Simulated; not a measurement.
# Match the bands to the compounds

ZrS₂ and HfS₂ in single layers of one structure, both computed with PBEsol and spin–orbit coupling. They differ in one element alone, Zr and Hf, which stand in one column of the periodic table. Each panel has its zero at its own valence-band top.

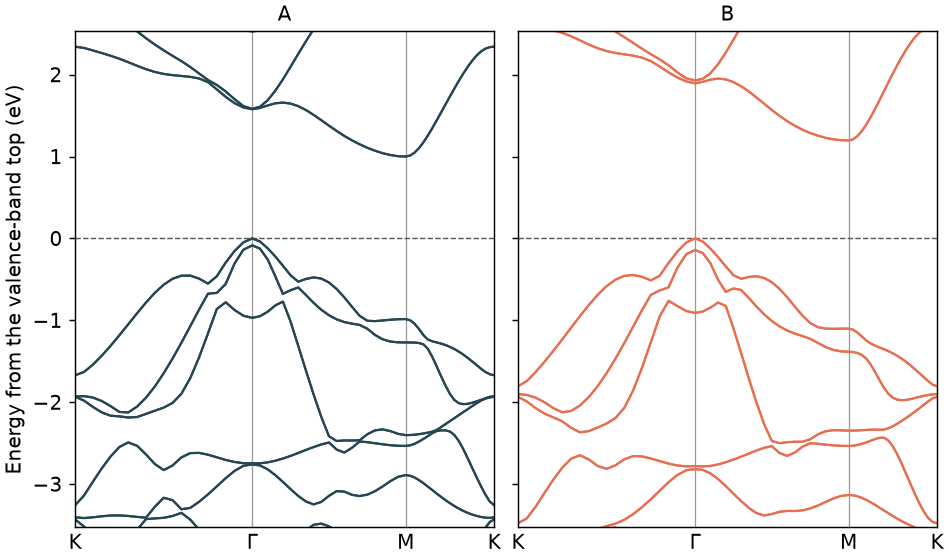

**Which panel shows which compound? The gap rises down the column in these runs.**

A is ZrS₂ and B is HfS₂.

| compound | a (Å) | gap on the path (eV) | kind | valence top | conduction bottom |
| --- | --- | --- | --- | --- | --- |
| ZrS₂ | 3.63 | 1.00 | indirect | Γ | M |
| HfS₂ | 3.64 | 1.20 | indirect | Γ | M |

Both gaps are indirect on this path. Spin–orbit coupling is included.

Wall times of the underlying runs (SCF and bands, PBEsol, spin-orbit, 3 atoms, k-mesh 12×12×1, cutoff 420 eV), on shared hosts:

| formula | hardware | wall time |
| --- | --- | --- |
| ZrS2 | 4 threads of Arm Neoverse V2 | 36 s |
| HfS2 | 4 threads of Intel Xeon 6975P-C (Granite Rapids) | 44 s |
